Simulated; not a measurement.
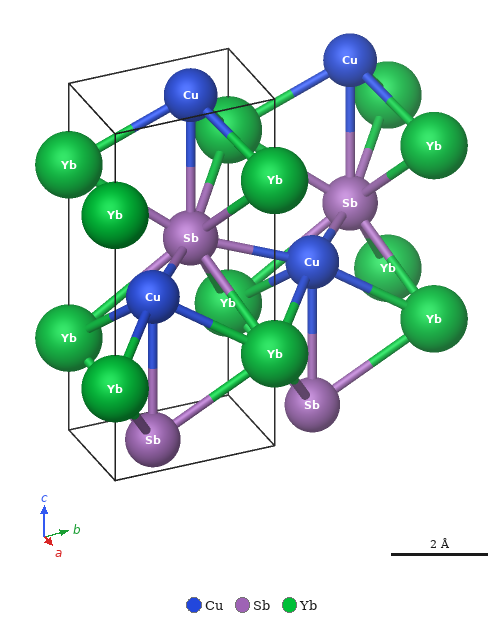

The structure as given in the input (ball-and-stick view of the cell of the calculation, repeated 1 × 2 × 1, seen slightly off an axis). An atom can appear more than once, as a periodic image.

**YbCuSb: single-point calculation**

The run: single-point calculation of YbCuSb (6 atoms in the cell). Method and program: DFT PBE, scalar-relativistic, plane waves, PAW, no spin polarisation.

The structure derives from a Materials Project entry. Figures and captions count atoms from 1; the log counts them from 0 in places.

**The program's output**
```
Engine: dft, aarch64-unknown-linux-gnu
Pseudopotentials: kind: paw
Pseudopotential: Cu, paw, valence charge 19, recommended cutoff 420 eV (normal), Cu.paw
Pseudopotential: Sb, paw, valence charge 15, recommended cutoff 420 eV (normal), Sb.paw
Pseudopotential: Yb, paw, valence charge 24, recommended cutoff 420 eV (normal), Yb.paw
Functional definition: PBE
  parameter kappa = 0.804
  parameter beta = 0.06672455060314922
  exchange = pbe_x(kappa = kappa, mu = beta*pi^2/3)
  correlation = pbe_c(beta = beta)
Crystal: 6 atoms, lattice volume = 132.436 Å³
Basis set: ecut = 420 eV, 2575 PW (Γ), exchange–correlation on 64×64×100 points (8 copies of the dense FFT grid, shifted against one another)
Bands: 70, of which v1, the nominal top of the filled ones, is band 58 counted from 1 (57 counted from 0)
Symmetry: 12 space group operations
Space group: P63mc (ITA 186), of the structure as read, at distance tolerance 5.1e-5 Å
k-points: 21 of 144 (time reversal used)
Non-local potential: Cu, projectors of the file, l = 0: 3, l = 1: 2, l = 2: 3, l = 3: 1
Non-local potential: Sb, projectors of the file, l = 0: 2, l = 1: 2, l = 2: 2, l = 3: 2
Non-local potential: Yb, projectors of the file, l = 0: 3, l = 1: 2, l = 2: 2, l = 3: 3
PAW form: soft (Blöchl's): semilocal exchange-correlation on the pseudo side does not see the compensation charge
PAW one-centre angular grid: Cu, 590 points (default); XC on 64 Gauss nodes
PAW one-centre angular grid: Sb, 590 points (default); XC on 64 Gauss nodes
PAW one-centre angular grid: Yb, 590 points (default); XC on 64 Gauss nodes
Initial density: superposition of atomic densities (neutral atoms: chi_scale 0, normalization atom), corrected by the library's trained network
Initial wavefunctions: pseudopotential atomic-orbital guess
Functional: x = pbe(κ = 0.804, μ = 0.2195149727645171), c = pbe(β = 0.06672455060314922)
SCF iter   1: F=—  HF=-53813.242039 eV  |F-HF|=—  |Δ(HF+E_count)|=         —  Δρ=1.57e-2  dr2=3.20e-1  ethr=1.77e-3  ⟨swp⟩=6.1  Hψ=6329  notcnv=0  defer=3
preconditioner: auto → Resta (q_TF=auto, 2.669 Å⁻¹)  ε∞=6.1  [insulator: Δε(μ)=0.207 eV  Ē_g=13.957 eV  σ=0.100 eV  W_gap=0.67  n_scr=36 (ndim 8)  ℏωp=31.6 eV  f_vac=0.003  D(μ)=1.05/eV (n_scr^D=2)  ε∞_Penn≈6.1]
SCF iter   2: F=—  HF=-53813.204422 eV  |F-HF|=—  |Δ(HF+E_count)|=   3.76e-2  Δρ=3.85e-3  dr2=2.64e-2  ethr=2.76e-4  ⟨swp⟩=2.0  Hψ=2325  notcnv=0  defer=33
preconditioner: auto → Kerker (q_TF=auto, 2.669 Å⁻¹)  [metal: Δε(μ)=0.097 eV  Ē_g=13.905 eV  σ=0.100 eV  W_gap=0.45  n_scr=36 (ndim 8)  ℏωp=31.6 eV  f_vac=0.003  D(μ)=1.57/eV (n_scr^D=2)]
SCF iter   3: F=—  HF=-53813.198358 eV  |F-HF|=—  |Δ(HF+E_count)|=   6.06e-3  Δρ=1.55e-3  dr2=6.51e-3  ethr=2.28e-5  ⟨swp⟩=2.0  Hψ=2237  notcnv=0  defer=33
SCF iter   4: F=—  HF=-53813.196541 eV  |F-HF|=—  |Δ(HF+E_count)|=   1.82e-3  Δρ=4.37e-4  dr2=4.82e-4  ethr=5.61e-6  ⟨swp⟩=2.0  Hψ=2140  notcnv=0  defer=33
SCF iter   5: F=—  HF=-53813.196803 eV  |F-HF|=—  |Δ(HF+E_count)|=   2.62e-4  Δρ=4.96e-4  dr2=2.54e-4  ethr=4.16e-7  ⟨swp⟩=2.0  Hψ=2487  notcnv=0  defer=33
SCF iter   6: F=—  HF=-53813.196763 eV  |F-HF|=—  |Δ(HF+E_count)|=   3.93e-5  Δρ=2.25e-4  dr2=4.85e-5  ethr=2.19e-7  ⟨swp⟩=2.0  Hψ=2331  notcnv=0  defer=33
SCF iter   7: F=—  HF=-53813.196759 eV  |F-HF|=—  |Δ(HF+E_count)|=   4.54e-6  Δρ=1.42e-4  dr2=2.49e-5  ethr=4.18e-8  ⟨swp⟩=2.2  Hψ=2493  notcnv=0  defer=33
SCF iter   8: F=—  HF=-53813.196757 eV  |F-HF|=—  |Δ(HF+E_count)|=   1.47e-6  Δρ=5.19e-5  dr2=3.49e-6  ethr=2.15e-8  ⟨swp⟩=2.4  Hψ=2339  notcnv=0  defer=33
SCF iter   9: F=—  HF=-53813.196757 eV  |F-HF|=—  |Δ(HF+E_count)|=   3.26e-7  Δρ=1.78e-5  dr2=4.69e-7  ethr=3.01e-9  ⟨swp⟩=1.8  Hψ=2017  notcnv=0  defer=33
SCF iter  10: F=-53813.196757 eV  HF=-53813.196757 eV  |F-HF|=1.57e-8  |Δ(HF+E_count)|=   4.69e-8  Δρ=3.38e-6  dr2=1.68e-8  ethr=8.62e-11  ⟨swp⟩=11.5  Hψ=8447  notcnv=0
SCF 1 converged in 10 iterations: F = -53813.196757 eV  dr2 = 1.68e-8
  greatest PAW one-centre occupation: 1.000 electrons in one spin orbital (limit 2), on the Cu atom at site 1 (counted from 0), in its partial waves of l = 0
```

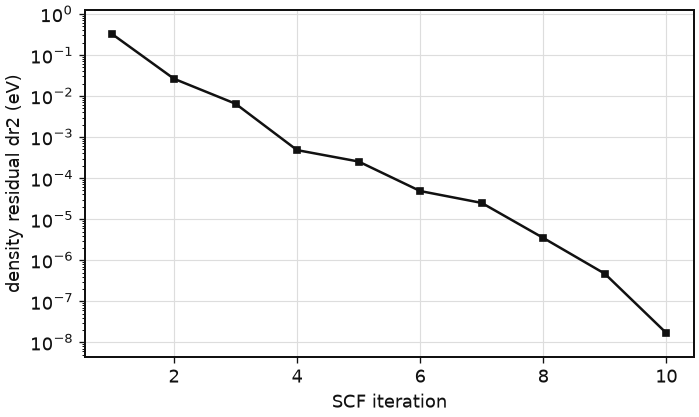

Convergence of the self-consistent field: density residual dr2 against the SCF iteration. The residual falls at every step.

```
SCF converged after 10 iterations
Free energy (F): -53813.196757 eV
Harris-Foulkes:  -53813.196757 eV  (|F-HF|=1.57e-8)
Internal energy: -53813.187054 eV  (E = F + TS)
E sigma→0 (E₀):  -53813.191905 eV
Entropy (-TS):   -0.009703 eV (-1.617 meV/atom)
Fermi energy:    13.846501 eV
--- Per-component energies (eV) ---
  E_band       = -917.078780
  E_kinetic    = 1732.330771
  E_local      = -24119.379226  (includes V_loc(G=0)·N_el)
  E_nonlocal   = 2610.199476
  E_hartree    = 10685.604717
  E_xc         = -785.721452
  E_vxc        = -834.791181  (∫ρ·V_xc dr)
  E_paw        = -27193.695871  (= ΣΔE_a)
  E_vpaw       = -1676.651270  (= ΣTr[D̂ρ^β])
  E_aug_tail   = 0.000614  (compensation charges beyond the density's cutoff)
  E_ewald      = -16742.526083
  E_smearing   = -0.009703  (= −TS)
  E_closure    = 0.000000  (closes the sum)
  Σ components = -53813.196757   (vs F -53813.196757, Δ=0.00e0)
--- Forces (eV/Å), atoms counted from 1 ---
  atom   1  Cu    -0.00000000    -0.00000000     0.14890605
  atom   2  Cu     0.00000000     0.00000000     0.14890605
  atom   3  Sb     0.00000000     0.00000000    -0.15034280
  atom   4  Sb    -0.00000000    -0.00000000    -0.15034280
  atom   5  Yb    -0.00000000    -0.00000000     0.00143636
  atom   6  Yb     0.00000000     0.00000000     0.00143636
  max |Σ_I F_I| component: 7.77e-7 eV/Å
--- Stress (GPa, compression-positive) ---
        0.297200       0.000000      -0.000000
        0.000000       0.297200      -0.000000
       -0.000000      -0.000000      -0.731808
  P = ⅓ Tr σ = -0.0458 GPa (-0.458 kbar)
--- Band table (eV; the first three rows and the last of 21) ---
  k-point 0: bands = ["-99.1977", "-99.1977", "-56.6112", "-56.6112", "-56.6111", "-56.6111", "-56.5115", "-56.5115", "-37.6158", "-37.6106", "-15.1511", "-15.1511", "-15.1503", "-15.1503", "-15.1352", "-15.1352", "-15.1341", "-15.1341", "-15.1328", "-15.1325", "-10.1637", "-10.0143", "-10.0143", "-9.9930", "-9.9930", "-9.9704", "2.7332", "4.0030", "8.2734", "9.6883", "9.6883", "9.9423", "9.9423", "10.2088", "10.4778", "10.4778", "10.6382", "10.6382", "10.8193", "12.2821", "12.2821", "13.1326", "13.1326", "13.1833", "13.3817", "13.5032", "13.5032", "13.5076", "13.5088", "13.5526", "13.5526", "13.5806", "13.5806", "13.5991", "13.6014", "14.1252", "14.3592", "14.3592", "14.3925", "14.7184", "14.7421", "14.8772", "14.8772", "15.7338", "15.7338", "17.7000", "17.7000", "18.3899", "18.3899", "18.4547"]
  k-point 1: bands = ["-99.1977", "-99.1977", "-56.6112", "-56.6112", "-56.6111", "-56.6111", "-56.5115", "-56.5115", "-37.6150", "-37.6114", "-15.1511", "-15.1511", "-15.1505", "-15.1505", "-15.1350", "-15.1350", "-15.1342", "-15.1342", "-15.1328", "-15.1326", "-10.1360", "-10.0112", "-10.0112", "-9.9993", "-9.9962", "-9.9962", "2.8778", "3.7545", "8.6833", "9.7270", "9.7270", "9.9068", "9.9068", "10.0580", "10.4959", "10.4959", "10.6076", "10.6076", "10.9463", "12.4126", "12.4126", "12.4329", "13.0408", "13.0408", "13.4065", "13.5058", "13.5105", "13.5105", "13.5139", "13.5590", "13.5590", "13.5790", "13.5790", "13.5994", "13.6010", "13.6435", "13.9987", "13.9987", "14.5647", "14.7790", "15.0586", "15.0586", "15.9924", "15.9924", "16.0453", "17.3676", "17.3676", "17.8718", "18.5024", "19.3637"]
  k-point 2: bands = ["-99.1977", "-99.1977", "-56.6112", "-56.6112", "-56.6112", "-56.6112", "-56.5115", "-56.5115", "-37.6132", "-37.6132", "-15.1508", "-15.1508", "-15.1508", "-15.1508", "-15.1346", "-15.1346", "-15.1346", "-15.1346", "-15.1326", "-15.1326", "-10.0683", "-10.0683", "-10.0037", "-10.0037", "-10.0037", "-10.0037", "3.2693", "3.2693", "9.5060", "9.5060", "9.8184", "9.8184", "9.8184", "9.8184", "10.5458", "10.5458", "10.5458", "10.5458", "11.4220", "11.4220", "12.7388", "12.7388", "12.7388", "12.7388", "13.4640", "13.4640", "13.5318", "13.5318", "13.5318", "13.5318", "13.5406", "13.5406", "13.6002", "13.6002", "13.6766", "13.6766", "13.6766", "13.6766", "14.7925", "14.7925", "15.5485", "15.5485", "15.5485", "15.5485", "17.1943", "17.1943", "18.3239", "18.3239", "18.3239", "18.3239"]
  k-point 20: bands = ["-99.1977", "-99.1977", "-56.6112", "-56.6112", "-56.6112", "-56.6112", "-56.5115", "-56.5115", "-37.6125", "-37.6125", "-15.1510", "-15.1510", "-15.1498", "-15.1498", "-15.1340", "-15.1340", "-15.1340", "-15.1340", "-15.1303", "-15.1303", "-10.0527", "-10.0527", "-10.0419", "-10.0419", "-10.0340", "-10.0340", "4.2208", "4.2208", "8.6566", "8.6566", "9.4968", "9.4968", "10.0793", "10.0793", "10.4191", "10.4191", "10.6576", "10.6576", "10.7379", "10.7379", "10.8455", "10.8455", "12.0887", "12.0887", "13.4947", "13.4947", "13.5255", "13.5255", "13.5259", "13.5259", "13.5592", "13.5592", "13.5754", "13.5754", "13.5969", "13.5969", "13.6002", "13.6002", "14.7481", "14.7481", "16.5784", "16.5784", "17.0853", "17.0853", "18.2455", "18.2455", "18.4561", "18.4561", "18.5501", "18.5501"]
```

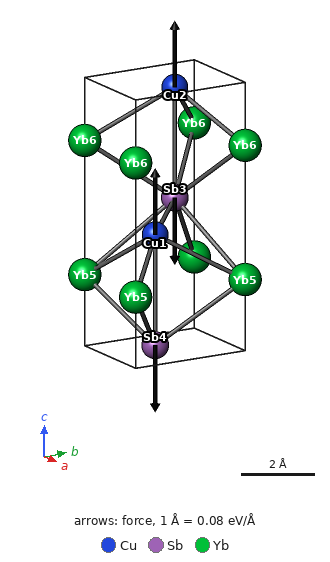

Forces on the atoms as black arrows (ball-and-stick view of the cell of the calculation, seen slightly off an axis; atoms are numbered from 1 in the order of the input); the smallest are left out. The largest act on Sb3, Sb4 (0.15 eV/Å); Cu1, Cu2 (0.15 eV/Å). The geometry is not a stationary point of this energy.

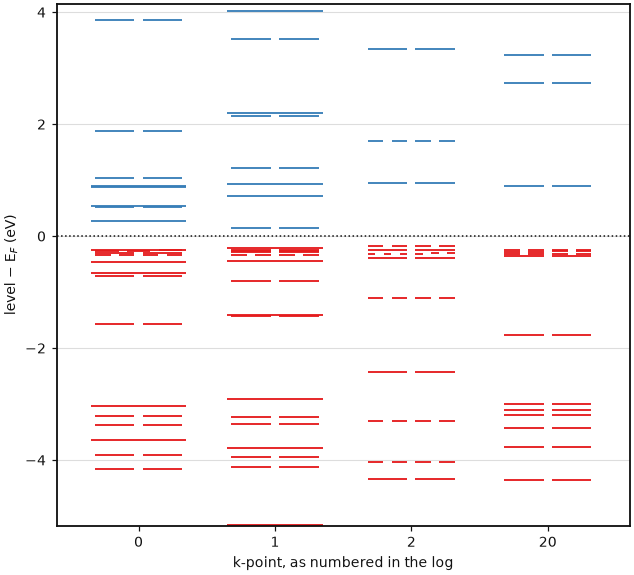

Kohn–Sham levels near the Fermi level (dotted) at the few k-points that the log prints; levels within 0.02 eV of each other stand side by side. The system is metallic on the full mesh.

This output came from the following input.

**The input**
```yaml
crystal:
  lattice:
    - [4.52162221, 0.0, 0.0]
    - [-2.2608111, 3.9158397, 0.0]
    - [0.0, 0.0, 7.47975487]
  atoms:
    - { symbol: Cu, position: [0.6666666667, 0.3333333333, 0.447669] }
    - { symbol: Cu, position: [0.3333333333, 0.6666666667, 0.947669] }
    - { symbol: Sb, position: [0.3333333333, 0.6666666667, 0.536139] }
    - { symbol: Sb, position: [0.6666666667, 0.3333333333, 0.036139] }
    - { symbol: Yb, position: [0.0, 0.0, 0.265192] }
    - { symbol: Yb, position: [0.0, 0.0, 0.765192] }
basis:
  ecutwfc: 420
kpoints:
  mp_grid: { grid: [6, 6, 4] }
hamiltonian:
  xc: pbe
scf:
  occupations: { method: gaussian, width: 0.1 }
output:
  forces: true
  stress: true
  eigenvalues: true
```

Launch command:
```bash
dft run input.yaml --threads 8 --pin off --max-ram 14336MiB --backend cpu --events-out ev --progress --plain --runs-dir out
```

**Key numbers**

```tsv
quantity	value
outcome	converged
space group (tolerance 0.01 Å)	P6₃mc (186)
electrons treated	116
free energy	−53813.1968 eV
Fermi energy	13.847 eV
gap on the k-point mesh	none (metallic)
pressure	−0.05 GPa
largest force (length of the vector)	0.150 eV/Å
hardware	8 threads of Arm Neoverse V2, 24 GiB of memory available, shared host
wall time	3.1 s (CPU time 23 s)
peak memory	0.74 GiB
```
